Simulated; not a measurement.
# A sum rule for LiBr

LiBr in the cubic space group Fm3̄m, a = 5.501 Å. The program computed the response with PBEsol and spin–orbit coupling, from independent transitions between the bands, on a mesh of 10 × 10 × 10 k-points with the bands interpolated in between, with Gaussian lines of 0.17 eV full width.

All transitions between bands add to the electrons' share of the dielectric constant, ε∞, each weighted by the inverse of its energy.

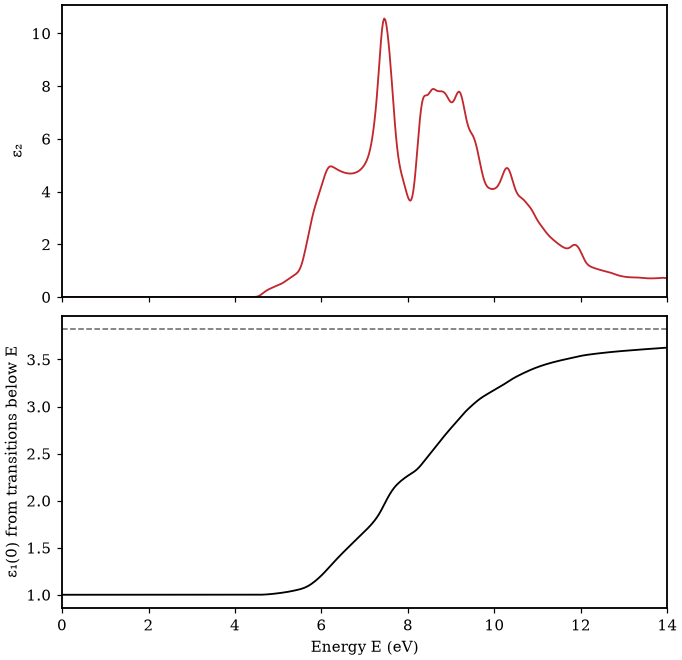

The lower curve adds up the transitions by ε₁(0) = 1 + (2/π) ∫ ε₂(E)/E dE, from zero to the energy on the axis. The dashed line marks where the run's own curve of ε₁ starts, 3.82. Half of what exceeds 1 is reached at 8.4 eV; transitions above 10 eV add 0.65. The integral ends at 3.63, so a small part comes from transitions beyond the plot. Weighted with E instead of 1/E, the same integral counts electrons: up to 14 eV it comes to 5.7 electrons for each LiBr.

Without local fields ε∞ as a rule comes out larger than with them. The attraction between electron and hole is left out; with a gap this wide it binds excitons that shape the first part of a measured spectrum. PBEsol as a rule gives too small a gap, and with it too large a dielectric constant.

Run time: 11 s on 8 threads of Arm Neoverse V1, shared host (SCF, optical response and bands, PBEsol, spin-orbit, LiBr, 2 atoms, k-mesh 7×7×7, cutoff 420 eV, dense mesh 10×10×10).
